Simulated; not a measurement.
# Magnetic order in a calculation of VPt₃

VPt₃ (space group Pm3̄m, No. 221). Collinear spins, LDA. Red arrows stand for moments up, blue ones for moments down; the arrows' direction in space is only a way to draw them. Other atoms are drawn small. Thin lines mark a cell that repeats in the calculation.

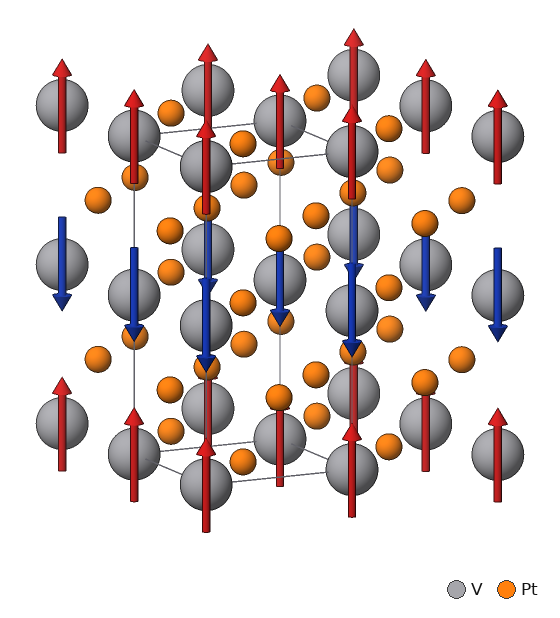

The V atoms carry 0.94 μB each, as the program attributes them to the atoms. Counted once each, as many moments point up as down, so the order is antiferromagnetic; the picture shows some atoms more than once. Seen from any one V atom, of the 6 V at 3.87 Å, 4 are parallel and 2 antiparallel; of the 12 V at 5.47 Å, 4 are parallel and 8 antiparallel; all eight V at 6.70 Å are antiparallel. One run doesn't tell whether another order has a lower energy.

The run (SCF, LDA, spin-polarised, VPt3, 8 atoms, k-mesh 10×10×5, cutoff 420 eV) took 48 s on 2 threads of Arm Neoverse V2, shared host.
